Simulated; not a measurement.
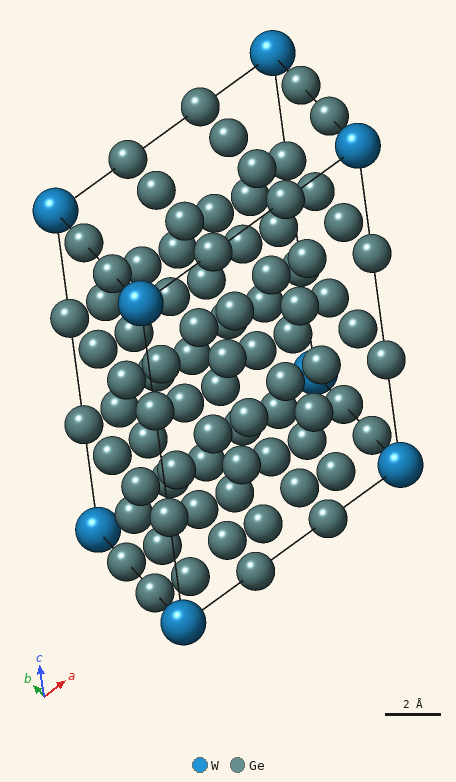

Figure 1. The structure as given in the input (spheres-only view of the cell of the calculation, seen slightly off an axis). An atom can appear more than once, as a periodic image.

Geometry relaxation, with input and output: Ge53W (part 1 of 3)

System: Ge53W (defect cell, 54 atoms in the cell).
Method: DFT PBE, scalar-relativistic, plane waves, PAW, spin-polarised.

The structure derives from an entry of the Crystallography Open Database.

The input
```yaml
crystal:
  lattice:
    - [0.0, 8.48673, 8.48673]
    - [8.48673, 0.0, 8.48673]
    - [8.48673, 8.48673, 0.0]
  atoms:
    - { symbol: W, position: [0.0010150632, 0.000565396, 0.0034668614], spin: 0.5 }
    - { symbol: Ge, position: [0.0, 0.0, 0.333333] }
    - { symbol: Ge, position: [0.0, 0.0, 0.666667] }
    - { symbol: Ge, position: [0.0, 0.333333, 0.0] }
    - { symbol: Ge, position: [0.0, 0.333333, 0.333333] }
    - { symbol: Ge, position: [0.0, 0.333333, 0.666667] }
    - { symbol: Ge, position: [0.0, 0.666667, 0.0] }
    - { symbol: Ge, position: [0.0, 0.666667, 0.333333] }
    - { symbol: Ge, position: [0.0, 0.666667, 0.666667] }
    - { symbol: Ge, position: [0.333333, 0.0, 0.0] }
    - { symbol: Ge, position: [0.333333, 0.0, 0.333333] }
    - { symbol: Ge, position: [0.333333, 0.0, 0.666667] }
    - { symbol: Ge, position: [0.333333, 0.333333, 0.0] }
    - { symbol: Ge, position: [0.333333, 0.333333, 0.333333] }
    - { symbol: Ge, position: [0.333333, 0.333333, 0.666667] }
    - { symbol: Ge, position: [0.333333, 0.666667, 0.0] }
    - { symbol: Ge, position: [0.333333, 0.666667, 0.333333] }
    - { symbol: Ge, position: [0.333333, 0.666667, 0.666667] }
    - { symbol: Ge, position: [0.666667, 0.0, 0.0] }
    - { symbol: Ge, position: [0.666667, 0.0, 0.333333] }
    - { symbol: Ge, position: [0.666667, 0.0, 0.666667] }
    - { symbol: Ge, position: [0.666667, 0.333333, 0.0] }
    - { symbol: Ge, position: [0.666667, 0.333333, 0.333333] }
    - { symbol: Ge, position: [0.666667, 0.333333, 0.666667] }
    - { symbol: Ge, position: [0.666667, 0.666667, 0.0] }
    - { symbol: Ge, position: [0.666667, 0.666667, 0.333333] }
    - { symbol: Ge, position: [0.666667, 0.666667, 0.666667] }
    - { symbol: Ge, position: [0.0810564236, 0.0820893357, 0.0840516743], spin: 0.5 }
    - { symbol: Ge, position: [0.083333, 0.083333, 0.416667] }
    - { symbol: Ge, position: [0.079145912, 0.0865583117, 0.7489252414], spin: 0.5 }
    - { symbol: Ge, position: [0.083333, 0.416667, 0.083333] }
    - { symbol: Ge, position: [0.083333, 0.416667, 0.416667] }
    - { symbol: Ge, position: [0.083333, 0.416667, 0.75] }
    - { symbol: Ge, position: [0.0829350156, 0.7469663206, 0.0848412231], spin: 0.5 }
    - { symbol: Ge, position: [0.083333, 0.75, 0.416667] }
    - { symbol: Ge, position: [0.083333, 0.75, 0.75] }
    - { symbol: Ge, position: [0.416667, 0.083333, 0.083333] }
    - { symbol: Ge, position: [0.416667, 0.083333, 0.416667] }
    - { symbol: Ge, position: [0.416667, 0.083333, 0.75] }
    - { symbol: Ge, position: [0.416667, 0.416667, 0.083333] }
    - { symbol: Ge, position: [0.416667, 0.416667, 0.416667] }
    - { symbol: Ge, position: [0.416667, 0.416667, 0.75] }
    - { symbol: Ge, position: [0.416667, 0.75, 0.083333] }
    - { symbol: Ge, position: [0.416667, 0.75, 0.416667] }
    - { symbol: Ge, position: [0.416667, 0.75, 0.75] }
    - { symbol: Ge, position: [0.751209305, 0.0824466619, 0.0822494501], spin: 0.5 }
    - { symbol: Ge, position: [0.75, 0.083333, 0.416667] }
    - { symbol: Ge, position: [0.75, 0.083333, 0.75] }
    - { symbol: Ge, position: [0.75, 0.416667, 0.083333] }
    - { symbol: Ge, position: [0.75, 0.416667, 0.416667] }
    - { symbol: Ge, position: [0.75, 0.416667, 0.75] }
    - { symbol: Ge, position: [0.75, 0.75, 0.083333] }
    - { symbol: Ge, position: [0.75, 0.75, 0.416667] }
    - { symbol: Ge, position: [0.75, 0.75, 0.75] }
magnetization:
  spin_polarized: true
basis:
  ecutwfc: 420
  fft_grid_basis: typed
kpoints:
  mp_grid: { grid: [1, 1, 1] }
hamiltonian:
  xc: pbe
  pseudopotentials: { kind: paw }
scf:
  occupations: { method: gaussian, width: 0.05 }
output:
  forces: true
  stress: false
  eigenvalues: false
  bader: false
  write_density: false
  volumetric_format: npy
  populations: true
relax:
  adjacent_minimum: "off"
  max_steps: 30
  f_tol: 0.05
```

Launched with:
```bash
dft run input.yaml --threads 8 --pin off --max-ram 16384MiB --backend cpu --events-out ev --progress --plain --runs-dir out
```

The program's output
```
settings of this run that can trade accuracy for cost: output.eigenvalues: false. Do not mix this run's numbers with those of runs without the same settings; the input reference describes each key
Engine: dft, aarch64-unknown-linux-gnu
Pseudopotentials: kind: paw
Pseudopotential: W, paw, valence charge 14, recommended cutoff 420 eV (normal), W.paw
Pseudopotential: Ge, paw, valence charge 14, recommended cutoff 420 eV (normal), Ge.paw
Functional definition: PBE
  parameter kappa = 0.804
  parameter beta = 0.06672455060314922
  exchange = pbe_x(kappa = kappa, mu = beta*pi^2/3)
  correlation = pbe_c(beta = beta)
Crystal: 54 atoms, lattice volume = 1222.506 Å³
Basis set: ecut = 420 eV, 23973 PW (Γ), exchange–correlation on 162×162×162 points (8 copies of the dense FFT grid, shifted against one another)
Bands: 456, of which v1, the nominal top of the filled ones, is band 378 counted from 1 (377 counted from 0)
Symmetry: 1 space group operations
Space group: P1 (ITA 1), of the structure as read, at distance tolerance 1.1e-4 Å
Magnetic group: BNS 1.1 (UNI 1), of the structure as read, at distance tolerance 1.1e-4 Å
k-points: 1
Non-local potential: W, projectors of the file, l = 0: 3, l = 1: 2, l = 2: 2, l = 3: 1
Non-local potential: Ge, projectors of the file, l = 0: 2, l = 1: 2, l = 2: 3, l = 3: 1
PAW form: soft (Blöchl's): semilocal exchange-correlation on the pseudo side does not see the compensation charge
PAW one-centre angular grid: W, 590 points (default); XC on 64 Gauss nodes
PAW one-centre angular grid: Ge, 590 points (default); XC on 64 Gauss nodes
Initial density: superposition of atomic densities (chi_scale 0.1, normalization cell)
Starting moments: Σ|m| = 2.5 μB on 5 of 54 sites
Initial wavefunctions: pseudopotential atomic-orbital guess
Functional: x = pbe(κ = 0.804, μ = 0.2195149727645171), c = pbe(β = 0.06672455060314922)
iter 1 solved again at ethr=2.19e-3 eV; its pass at ethr=3.10e-3 eV (dr2=1.66e1 eV) is discarded
SCF iter   1: F=—  HF=-237992.296219 eV  |F-HF|=—  |Δ(HF+E_count)|=         —  Δρ=1.97e-2 (↑1.97e-2 ↓1.94e-2)  dr2=1.68e1  dr2_m=5.80e-2  M=1.691 μB ∫|m|=1.715 μB  β_m=0.30  ethr=2.19e-3  ⟨swp⟩=1.0  Hψ=4109  notcnv=0
Mixer restart at iter 1: flushing history
preconditioner: auto → Kerker (q_TF=auto, 2.518 Å⁻¹)  [metal: Δε(μ)=0.019 eV  Ē_g=22.294 eV  σ=0.050 eV  W_gap=0.20  n_scr=330 (ndim 8)  ℏωp=29.0 eV  f_vac=0.000  D(μ)=55.37/eV (n_scr^D=530)]
spin=Collinear: Kerker preconditioning applied to the charge; magnetization (m = ρ↑ − ρ↓) channel mixes plain (no charge-response kernel on spin).
SCF iter   2: F=—  HF=-237994.572433 eV  |F-HF|=—  |Δ(HF+E_count)|=    2.28e0  Δρ=1.57e-2 (↑1.57e-2 ↓1.56e-2)  dr2=1.21e1  dr2_m=3.04e-2  M=1.616 μB ∫|m|=1.640 μB  β_m=0.64  ethr=2.19e-3  ⟨swp⟩=1.0  Hψ=912  notcnv=0
SCF iter   3: F=—  HF=-237996.968375 eV  |F-HF|=—  |Δ(HF+E_count)|=    2.40e0  Δρ=3.55e-3 (↑3.38e-3 ↓3.55e-3)  dr2=2.65e0  dr2_m=1.31e-3  M=1.386 μB ∫|m|=1.460 μB  β_m=0.77  ethr=1.59e-3  ⟨swp⟩=4.0  Hψ=1259  notcnv=0
SCF iter   4: F=—  HF=-237996.904829 eV  |F-HF|=—  |Δ(HF+E_count)|=   6.35e-2  Δρ=3.31e-3 (↑2.19e-3 ↓3.31e-3)  dr2=5.96e-1  dr2_m=1.59e-2  M=1.667 μB ∫|m|=1.698 μB  β_m=0.70  ethr=3.50e-4  ⟨swp⟩=2.0  Hψ=1807  notcnv=0  defer=131
SCF iter   5: F=—  HF=-237997.041725 eV  |F-HF|=—  |Δ(HF+E_count)|=   1.37e-1  Δρ=3.19e-3 (↑1.12e-3 ↓3.19e-3)  dr2=4.63e-1  dr2_m=2.39e-2  M=1.838 μB ∫|m|=1.880 μB  β_m=0.85  ethr=7.88e-5  ⟨swp⟩=2.0  Hψ=1693  notcnv=0  defer=131
SCF iter   6: F=—  HF=-237997.167019 eV  |F-HF|=—  |Δ(HF+E_count)|=   1.25e-1  Δρ=1.22e-3 (↑1.02e-3 ↓1.22e-3)  dr2=6.54e-2  dr2_m=6.95e-3  M=1.943 μB ∫|m|=2.073 μB  β_m=0.92  ethr=6.12e-5  ⟨swp⟩=2.0  Hψ=1692  notcnv=0  defer=131
preconditioner: auto → Resta (q_TF=auto, 2.518 Å⁻¹)  ε∞=2.7  [insulator: Δε(μ)=0.088 eV  Ē_g=22.331 eV  σ=0.050 eV  W_gap=0.77  n_scr=330 (ndim 8)  ℏωp=29.0 eV  f_vac=0.077  D(μ)=18.66/eV (n_scr^D=112)  ε∞_Penn≈2.7]
spin=Collinear: Resta preconditioning applied to the charge; magnetization (m = ρ↑ − ρ↓) channel mixes plain (no charge-response kernel on spin).
SCF iter   7: F=—  HF=-237997.241417 eV  |F-HF|=—  |Δ(HF+E_count)|=         —  Δρ=6.88e-4 (↑6.88e-4 ↓6.82e-4)  dr2=7.59e-3  dr2_m=4.37e-3  M=1.984 μB ∫|m|=2.244 μB  β_m=0.92  ethr=8.65e-6  ⟨swp⟩=2.0  Hψ=1836  notcnv=0  defer=126
SCF iter   8: F=—  HF=-237997.247173 eV  |F-HF|=—  |Δ(HF+E_count)|=   5.76e-3  Δρ=2.31e-4 (↑1.82e-4 ↓2.31e-4)  dr2=2.94e-3  dr2_m=2.52e-4  M=1.994 μB ∫|m|=2.309 μB  β_m=0.91  ethr=1.00e-6  ⟨swp⟩=2.0  Hψ=1670  notcnv=0  defer=126
SCF iter   9: F=—  HF=-237997.247800 eV  |F-HF|=—  |Δ(HF+E_count)|=   6.28e-4  Δρ=1.26e-4 (↑1.04e-4 ↓1.26e-4)  dr2=1.50e-3  dr2_m=5.12e-5  M=1.994 μB ∫|m|=2.316 μB  β_m=0.79  ethr=3.89e-7  ⟨swp⟩=2.0  Hψ=1667  notcnv=0  defer=126
SCF iter  10: F=—  HF=-237997.247586 eV  |F-HF|=—  |Δ(HF+E_count)|=   2.14e-4  Δρ=4.80e-5 (↑4.21e-5 ↓4.80e-5)  dr2=1.51e-4  dr2_m=1.18e-5  M=1.995 μB ∫|m|=2.324 μB  β_m=0.90  ethr=1.98e-7  ⟨swp⟩=2.0  Hψ=1664  notcnv=0  defer=126
SCF iter  11: F=—  HF=-237997.247591 eV  |F-HF|=—  |Δ(HF+E_count)|=   4.70e-6  Δρ=1.52e-5 (↑1.40e-5 ↓1.52e-5)  dr2=2.35e-5  dr2_m=1.07e-6  M=1.995 μB ∫|m|=2.328 μB  β_m=0.77  ethr=2.00e-8  ⟨swp⟩=2.0  Hψ=1670  notcnv=0  defer=126
SCF iter  12: F=-237997.247586 eV  HF=-237997.247589 eV  |F-HF|=2.83e-6  |Δ(HF+E_count)|=   2.02e-6  Δρ=5.69e-6 (↑3.58e-6 ↓5.69e-6)  dr2=3.83e-6  dr2_m=8.07e-8  M=1.995 μB ∫|m|=2.329 μB  ethr=3.11e-9  ⟨swp⟩=1.0  Hψ=2587  notcnv=0
SCF 1 converged in 12 iterations: F = -237997.247586 eV  dr2 = 3.83e-6
  greatest PAW one-centre occupation: 1.000 electrons in one spin orbital (limit 2), on the W atom at site 0 (counted from 0), in its partial waves of l = 0
relax step   1: F+E_penalty+E_count = -237997.24758601 eV  Δ(F+E_penalty+E_count) = +0.000e0 eV  max|allowed force component| = 1.065e0 eV/Å  Δτ_max = 0.0000 Å  (12 SCF iters, dr2 threshold 6.25e-5 eV, accepted)
Initial density: handed on by an earlier stage of this run
Starting moments: Σ|m| = 2.5 μB on 5 of 54 sites; this step starts from the density that it was given
Initial wavefunctions: those handed on with the density
iter 1 solved again at ethr=6.58e-6 eV; its pass at ethr=3.10e-3 eV (dr2=4.97e-2 eV) is discarded
SCF iter   1: F=—  HF=-237997.303802 eV  |F-HF|=—  |Δ(HF+E_count)|=         —  Δρ=2.00e-3 (↑1.50e-3 ↓2.00e-3)  dr2=5.24e-2  dr2_m=2.11e-2  M=1.996 μB ∫|m|=2.329 μB  β_m=0.65  ethr=6.58e-6  ⟨swp⟩=2.0  Hψ=2359  notcnv=0  defer=131
preconditioner: auto → Resta (q_TF=auto, 2.518 Å⁻¹)  ε∞=2.7  [insulator: Δε(μ)=0.149 eV  Ē_g=22.306 eV  σ=0.050 eV  W_gap=0.96  n_scr=330 (ndim 8)  ℏωp=29.0 eV  f_vac=0.091  D(μ)=5.22/eV (n_scr^D=14)  ε∞_Penn≈2.7]
spin=Collinear: Resta preconditioning applied to the charge; magnetization (m = ρ↑ − ρ↓) channel mixes plain (no charge-response kernel on spin).
SCF iter   2: F=—  HF=-237997.325280 eV  |F-HF|=—  |Δ(HF+E_count)|=   2.15e-2  Δρ=7.69e-4 (↑5.78e-4 ↓7.69e-4)  dr2=6.86e-3  dr2_m=3.36e-3  M=1.998 μB ∫|m|=2.340 μB  β_m=0.57  ethr=6.58e-6  ⟨swp⟩=2.0  Hψ=1670  notcnv=0  defer=131
SCF iter   3: F=—  HF=-237997.329454 eV  |F-HF|=—  |Δ(HF+E_count)|=   4.17e-3  Δρ=3.61e-4 (↑2.79e-4 ↓3.61e-4)  dr2=1.26e-3  dr2_m=7.63e-4  M=1.997 μB ∫|m|=2.339 μB  β_m=0.69  ethr=9.07e-7  ⟨swp⟩=2.0  Hψ=1670  notcnv=0  defer=131
SCF iter   4: F=—  HF=-237997.330939 eV  |F-HF|=—  |Δ(HF+E_count)|=   1.48e-3  Δρ=6.43e-5 (↑5.05e-5 ↓6.43e-5)  dr2=1.39e-4  dr2_m=2.25e-5  M=1.998 μB ∫|m|=2.342 μB  β_m=0.72  ethr=1.67e-7  ⟨swp⟩=2.5  Hψ=1671  notcnv=0  defer=131
iter 5 did not close the SCF: its close was put off for a magnetic moment that had not settled (scf_convergence_deferred on its scf_iter line)
SCF iter   5: F=-237997.331002 eV  HF=-237997.331000 eV  |F-HF|=2.19e-6  |Δ(HF+E_count)|=   6.08e-5  Δρ=2.12e-5 (↑1.52e-5 ↓2.12e-5)  dr2=1.11e-5  dr2_m=2.12e-6  M=1.998 μB ∫|m|=2.342 μB  β_m=0.75  ethr=9.38e-9  ⟨swp⟩=2.0  Hψ=2663  notcnv=0
SCF iter   6: F=-237997.331010 eV  HF=-237997.331010 eV  |F-HF|=9.63e-8  |Δ(HF+E_count)|=   9.63e-6  Δρ=8.70e-6 (↑7.21e-6 ↓8.70e-6)  dr2=3.02e-6  dr2_m=3.95e-7  M=1.998 μB ∫|m|=2.342 μB  ethr=1.47e-9  ⟨swp⟩=1.0  Hψ=2591  notcnv=0
SCF 2 converged in 6 iterations: F = -237997.331010 eV  dr2 = 3.02e-6
relax step   2: F+E_penalty+E_count = -237997.33100972 eV  Δ(F+E_penalty+E_count) = -8.342e-2 eV  max|allowed force component| = 3.877e-1 eV/Å  Δτ_max = 0.0922 Å  (6 SCF iters, dr2 threshold 7.09e-5 eV, accepted)
```

Run time: the run behind this (54 atoms in its input) took 66 s of wall time on 8 threads of Arm Neoverse V2, with a peak memory of 3.1 GiB. The host was shared, and the program was a development build.
